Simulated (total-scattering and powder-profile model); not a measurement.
# How small crystallites broaden the lines of TiGa

TiGa, tetragonal, space group P4/mmm (No. 123); a = 2.796 Å and c = 3.953 Å (computed by DFT). The lines were simulated for X-rays of 0.4138 Å with everything equal but the crystallites: large ones, ones of 20 nm and 8 nm, and ones with a microstrain of 0.1 %. The left panel shows the shape that the simulation gives one line, without its neighbours; the right one shows the widths of all lines.

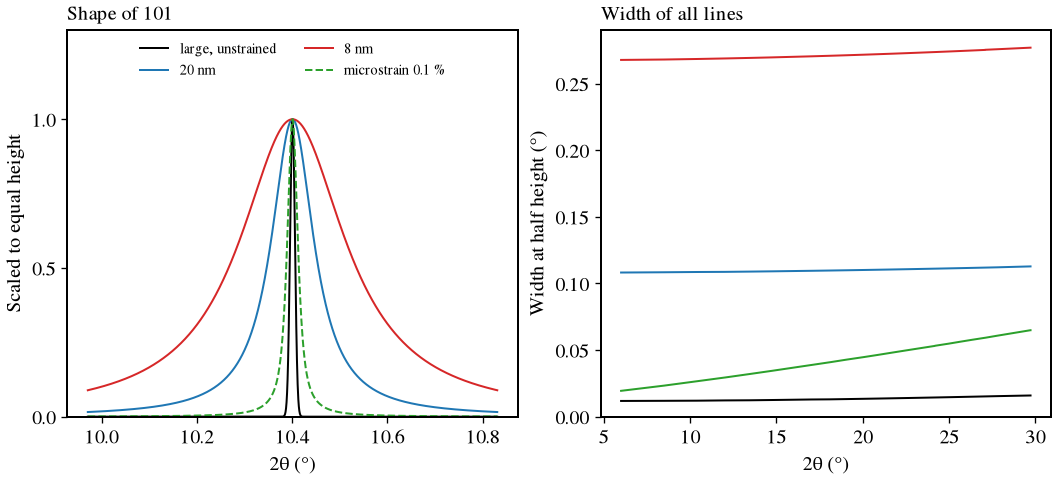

(101) at 10.4° is 0.012° wide for large, unstrained crystallites, which is the instrument's share, and 0.269° for crystallites of 8 nm. Scherrer's formula D = 0.9λ/(β cos θ), with the difference of 0.257° as β, gives 8.4 nm, close to the 8 nm put in. Microstrain, a spread of the lattice constants, broadens lines by 4ε tan θ and so acts most at high angles (0.019° to 0.065° wide over this range at 0.1 %), while the size broadens them by 1/cos θ, nearly evenly at low angles. That difference tells the two apart. The run says nothing on whether this crystal structure is the stable one.
